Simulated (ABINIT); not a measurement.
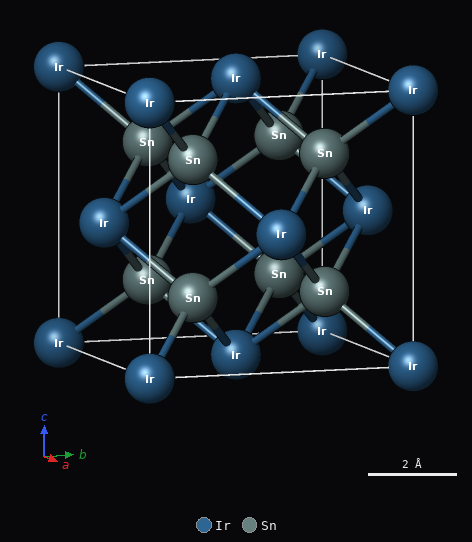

The input geometry (ball-and-stick view of the cell 4 times as large as that of the calculation, set on its symmetry axes, seen slightly off an axis).

## Phonon calculation of Sn2Ir (part 1 of 2)

Sn2Ir (Fm-3m, 3 atoms in the cell), computed with Kohn-Sham DFT of a periodic cell, PBE, JTH PAW PBE v2.0, no spin polarisation (ABINIT 10.8.3).

The structure derives from an entry of the Crystallography Open Database.

Input
```
# Datasets
ndtset 2

# Pseudopotentials
pp_dirpath "./"
pseudos "Ir.GGA_PBE-JTH.xml, Sn.GGA_PBE-JTH.xml"

# Structure
acell 3*1.0 Angstrom
rprim
     0.0000000000     3.1690000000     3.1690000000
     3.1690000000     0.0000000000     3.1690000000
     3.1690000000     3.1690000000     0.0000000000
ntypat 2
znucl 77 50
natom 3
typat 1 2 2
xred
            0.0            0.0            0.0
            3/4            3/4            3/4
            1/4            1/4            1/4

# Plane-wave basis
ecut 16.0
pawecutdg 32.0
pawxcdev 0

# k points
ngkpt 8 8 8
nshiftk 1
shiftk 0.0 0.0 0.0

# Exchange and correlation
ixc 11

# Bands and occupations
nband 30
occopt 6
tsmear 0.2 eV

# SCF cycle
nstep 80

# Output
prteig 0
prtebands 0
prtwf 0
prtden 0
prtpot 0

# Dataset 1: ground state
kptopt1 1
tolvrs1 1.0e-11
prtwf1 1
tolwfr1 1.0e-14
nbdbuf1 4
nline1 6

# Dataset 2: response at q = 0 to atomic displacements
rfphon2 1
rfatpol2 1 3
rfdir2 1 1 1
getwfk2 1
kptopt2 2
nqpt2 1
qpt2 0.0 0.0 0.0
tolvrs2 1.0e-9
```

File mrgddb.in
```
merged_DDB
Sn2Ir
2
runo_DS1_DDB
runo_DS2_DDB
```

File anaddb.abi
```
ddb_filepath "merged_DDB"
output_file "anaddb.abo"
outdata_prefix "ana"
asr 1
chneut 0
dipdip 0
dieflag 0
enunit 0
eivec 1
nph1l 1
qph1l 0.0 0.0 0.0 1.0
```

Hardware: 1 thread of AMD EPYC (Zen 3), 32 GiB of memory available, shared host.

Launch command:
```bash
abinit run.abi > log 2>&1
mrgddb < mrgddb.in > mrgddb.log 2>&1
anaddb anaddb.abi > anaddb.log 2>&1
```

Log
```
.Version 10.8.3 of ABINIT
 DATASET    1 : space group Fm -3 m (#225); Bravais cF (face-center cubic)
================================================================================
 Values of the parameters that define the memory need for DATASET  1.
     intxc =       0    ionmov =       0      iscf =      17    lmnmax =      18
     lnmax =       6     mgfft =      32  mpssoang =       3    mqgrid =    3001
     natom =       3  nloc_mem =       2    nspden =       1   nspinor =       1
    nsppol =       1      nsym =      48    n1xccc =       1    ntypat =       2
    occopt =       6   xclevel =       2
       mpw =        1331          nfft =       32768          nkpt =          29
 PAW method is used; the additional fine FFT grid is defined by:
   mgfftf=        45    nfftf =     91125
================================================================================
================================================================================

 DATASET    2 : space group Fm -3 m (#225); Bravais cF (face-center cubic)
================================================================================
 Values of the parameters that define the memory need for DATASET  2 (RF).
     intxc =       0      iscf =       7    lmnmax =      18     lnmax =       6
     mgfft =      32  mpssoang =       3    mqgrid =    3001     natom =       3
  nloc_mem =       2    nspden =       1   nspinor =       1    nsppol =       1
      nsym =      48    n1xccc =       1    ntypat =       2    occopt =       6
   xclevel =       2
      nfft =       32768          nkpt =         260
================================================================================
================================================================================

--------------------------------------------------------------------------------
------------- Echo of variables that govern the present computation ------------
--------------------------------------------------------------------------------
 -outvars: echo values of preprocessed input variables --------
            acell      1.8897261259E+00  1.8897261259E+00  1.8897261259E+00 Bohr
              amu      1.92220000E+02  1.18710000E+02
             ecut      1.60000000E+01 Hartree
           getwfk1          0
           getwfk2          1
             iscf1         17
             iscf2          7
                       outvar_i_n : Printing only first  50 k-points.
              ixc          11
           jdtset        1    2
                       outvar_i_n : Printing only first  50 k-points.
           kptopt1          1
           kptopt2          2
         kptrlatt        8    0    0      0    8    0      0    0    8
          kptrlen      6.77526196E+01
            natom           3
            nband1         30
            nband2         30
           nbdbuf1          4
           nbdbuf2          2
           ndtset           2
            ngfft          32      32      32
          ngfftdg          45      45      45
             nkpt1         29
             nkpt2        260
            nline1          6
            nline2          4
             nqpt1          0
             nqpt2          1
            nstep          80
             nsym          48
           ntypat           2
                       prtocc : prtvol=0, do not print more k-points.
           occopt           6
        optdriver1          0
        optdriver2          1
        pawecutdg      3.20000000E+01 Hartree
         pawxcdev           0
           prtden           0
        prtebands           0
           prteig           0
            prtwf1          1
            prtwf2          0
           rfphon1          0
           rfphon2          1
            rprim      0.0000000000E+00  3.1690000000E+00  3.1690000000E+00
                       3.1690000000E+00  0.0000000000E+00  3.1690000000E+00
                       3.1690000000E+00  3.1690000000E+00  0.0000000000E+00
          spgroup         225
           tolvrs1     1.00000000E-11
           tolvrs2     1.00000000E-09
           tolwfr1     1.00000000E-14
           tolwfr2     0.00000000E+00
           tsmear      7.34986444E-03 Hartree
            typat      1  2  2
           useylm           1
                       outvars : Printing only first  50 k-points.
           xangst      0.0000000000E+00  0.0000000000E+00  0.0000000000E+00
                       4.7535000000E+00  4.7535000000E+00  4.7535000000E+00
                       1.5845000000E+00  1.5845000000E+00  1.5845000000E+00
            xcart      0.0000000000E+00  0.0000000000E+00  0.0000000000E+00
                       8.9828131395E+00  8.9828131395E+00  8.9828131395E+00
                       2.9942710465E+00  2.9942710465E+00  2.9942710465E+00
             xred      0.0000000000E+00  0.0000000000E+00  0.0000000000E+00
                       7.5000000000E-01  7.5000000000E-01  7.5000000000E-01
                       2.5000000000E-01  2.5000000000E-01  2.5000000000E-01
            znucl       77.00000   50.00000

================================================================================

 chkinp: Checking input parameters for consistency, jdtset=   1.

 chkinp: Checking input parameters for consistency, jdtset=   2.

================================================================================
== DATASET  1 ==================================================================

--- !DatasetInfo
iteration_state: {dtset: 1, }
dimensions: {natom: 3, nkpt: 29, mband: 30, nsppol: 1, nspinor: 1, nspden: 1, mpw: 1331, }
cutoff_energies: {ecut:  16.0, pawecutdg:  32.0, }
electrons: {nelect:   4.30000000E+01, charge:   0.00000000E+00, occopt:   6.00000000E+00, tsmear:   7.34986444E-03, }
meta: {optdriver: 0, ionmov: 0, optcell: 0, iscf: 17, paral_kgb: 0, }
...

 Exchange-correlation functional for the present dataset will be:
  GGA: Perdew-Burke-Ernzerhof functional - ixc=11
  J.P.Perdew, K.Burke, M.Ernzerhof, PRL 77, 3865 (1996)

 Real(R)+Recip(G) space primitive vectors, cartesian coordinates (Bohr,Bohr^-1):
 R(1)=  0.0000000  5.9885421  5.9885421  G(1)= -0.0834928  0.0834928  0.0834928
 R(2)=  5.9885421  0.0000000  5.9885421  G(2)=  0.0834928 -0.0834928  0.0834928
 R(3)=  5.9885421  5.9885421  0.0000000  G(3)=  0.0834928  0.0834928 -0.0834928
 Unit cell volume ucvol=  4.2952982E+02 bohr^3
 Angles (23,13,12)=  6.00000000E+01  6.00000000E+01  6.00000000E+01 degrees

 Coarse grid specifications (used for wave-functions):

 getcut: wavevector=  0.0000  0.0000  0.0000  ngfft=  32  32  32
         ecut(hartree)=     16.000   => boxcut(ratio)=   2.09840

 Fine grid specifications (used for densities):

 getcut: wavevector=  0.0000  0.0000  0.0000  ngfft=  45  45  45
         ecut(hartree)=     32.000   => boxcut(ratio)=   2.04022

--- Pseudopotential description ------------------------------------------------
- pspini: atom type   1  psp file is ./Ir.GGA_PBE-JTH.xml
 Pseudopotential format is: paw10
 basis_size (lnmax)=  6 (lmn_size= 18), orbitals=   0   0   1   1   2   2
 Spheres core radius: rc_sph= 2.51065676
 Shapefunction is SIN type: shapef(r)=[sin(pi*r/rshp)/(pi*r/rshp)]**2
 Radius for shape functions =  2.20407242
 Compensation charge density is not taken into account in XC energy/potential

- pspini: atom type   2  psp file is ./Sn.GGA_PBE-JTH.xml
 Pseudopotential format is: paw10
 basis_size (lnmax)=  6 (lmn_size= 18), orbitals=   0   0   1   1   2   2
 Spheres core radius: rc_sph= 2.51086398
 Shapefunction is BESSEL type: shapef(r,l)=aa(1,l)*jl(q(1,l)*r)+aa(2,l)*jl(q(2,l)*r)
 Radius for shape functions =  1.40702157
 Compensation charge density is not taken into account in XC energy/potential

   3.71949779E+03                                ecore*ucvol(ha*bohr**3)
--------------------------------------------------------------------------------

================================================================================

--- !BeginCycle
iteration_state: {dtset: 1, }
solver: {iscf: 17, nstep: 80, nline: 6, wfoptalg: 10, }
tolerances: {tolwfr: 1.00E-14, tolvrs: 1.00E-11, }
...

     iter   Etot(hartree)      deltaE(h)  residm     nres2
 ETOT  1  -214.83400248307    -2.148E+02 1.377E+01 5.249E+00
 ETOT  2  -216.50566982037    -1.672E+00 1.051E-02 1.693E+00
 ETOT  3  -216.50115505242     4.515E-03 9.215E-04 4.202E-01
 ETOT  4  -216.49954994845     1.605E-03 2.782E-04 4.494E-02
 ETOT  5  -216.49944829007     1.017E-04 2.666E-05 6.960E-03
 ETOT  6  -216.49951978153    -7.149E-05 3.535E-06 1.217E-03
 ETOT  7  -216.49952217421    -2.393E-06 1.123E-06 1.452E-04
 ETOT  8  -216.49952778352    -5.609E-06 2.582E-07 1.661E-05
 ETOT  9  -216.49952789791    -1.144E-07 3.516E-08 2.973E-06
 ETOT 10  -216.49952792815    -3.024E-08 6.411E-09 1.672E-08
 ETOT 11  -216.49952792887    -7.219E-10 8.433E-10 1.876E-08
 ETOT 12  -216.49952792883     4.070E-11 2.301E-10 2.263E-10
 ETOT 13  -216.49952792884    -6.366E-12 2.827E-11 1.475E-11
 ETOT 14  -216.49952792884     4.263E-13 4.290E-12 4.866E-12
 ETOT 15  -216.49952792884     4.832E-13 9.038E-13 2.732E-13
 ETOT 16  -216.49952792884     4.263E-13 4.647E-14 7.315E-14
 ETOT 17  -216.49952792884    -1.705E-12 9.990E-15 7.682E-16

 At SCF step   17  max residual=  9.99E-15 < tolwfr=  1.00E-14 AND nres2   =  7.68E-16 < tolvrs=  1.00E-11 =>converged.

 Cartesian components of stress tensor (hartree/bohr^3)
  sigma(1 1)= -1.62749338E-04  sigma(3 2)=  0.00000000E+00
  sigma(2 2)= -1.62749338E-04  sigma(3 1)=  0.00000000E+00
  sigma(3 3)= -1.62749338E-04  sigma(2 1)=  0.00000000E+00

--- !ResultsGS
iteration_state: {dtset: 1, }
comment   : Summary of ground state results
lattice_vectors:
- [  0.0000000,   5.9885421,   5.9885421, ]
- [  5.9885421,   0.0000000,   5.9885421, ]
- [  5.9885421,   5.9885421,   0.0000000, ]
lattice_lengths: [   8.46908,    8.46908,    8.46908, ]
lattice_angles: [ 60.000,  60.000,  60.000, ] # degrees, (23, 13, 12)
lattice_volume:   4.2952982E+02
convergence: {deltae: -1.705E-12, res2:  7.682E-16, residm:  9.990E-15, diffor: null, }
etotal    :  -2.16499528E+02
entropy   :   0.00000000E+00
fermie    :   3.23092037E-01
cartesian_stress_tensor: # hartree/bohr^3
- [ -1.62749338E-04,   0.00000000E+00,   0.00000000E+00, ]
- [  0.00000000E+00,  -1.62749338E-04,   0.00000000E+00, ]
- [  0.00000000E+00,   0.00000000E+00,  -1.62749338E-04, ]
pressure_GPa:   4.7883E+00
xred      :
- [  0.0000E+00,   0.0000E+00,   0.0000E+00, Ir]
- [  7.5000E-01,   7.5000E-01,   7.5000E-01, Sn]
- [  2.5000E-01,   2.5000E-01,   2.5000E-01, Sn]
cartesian_forces: # hartree/bohr
- [ -0.00000000E+00,  -0.00000000E+00,  -0.00000000E+00, ]
- [ -0.00000000E+00,  -0.00000000E+00,  -0.00000000E+00, ]
- [ -0.00000000E+00,  -0.00000000E+00,  -0.00000000E+00, ]
force_length_stats: {min:   0.00000000E+00, max:   0.00000000E+00, mean:   0.00000000E+00, }
...

 Integrated electronic density in atomic spheres:
 ------------------------------------------------
 Atom  Sphere_radius  Integrated_density
    1        2.51066         13.63411868
    2        2.51086         12.00946976
    3        2.51086         12.00946976

================================================================================

 ----iterations are completed or convergence reached----

 Mean square residual over all n,k,spin=   58.356E-16; max=  99.900E-16
 reduced coordinates (array xred) for    3 atoms
       0.000000000000      0.000000000000      0.000000000000
       0.750000000000      0.750000000000      0.750000000000
       0.250000000000      0.250000000000      0.250000000000
 rms dE/dt=  0.0000E+00; max dE/dt=  0.0000E+00; dE/dt below (all hartree)
    1       0.000000000000      0.000000000000      0.000000000000
    2       0.000000000000      0.000000000000      0.000000000000
    3       0.000000000000      0.000000000000      0.000000000000

 cartesian coordinates (angstrom) at end:
    1      0.00000000000000     0.00000000000000     0.00000000000000
    2      4.75350000000000     4.75350000000000     4.75350000000000
    3      1.58450000000000     1.58450000000000     1.58450000000000

 cartesian forces (hartree/bohr) at end:
    1     -0.00000000000000    -0.00000000000000    -0.00000000000000
    2     -0.00000000000000    -0.00000000000000    -0.00000000000000
    3     -0.00000000000000    -0.00000000000000    -0.00000000000000
 frms,max,avg= 0.0000000E+00 0.0000000E+00   0.000E+00  0.000E+00  0.000E+00 h/b
```
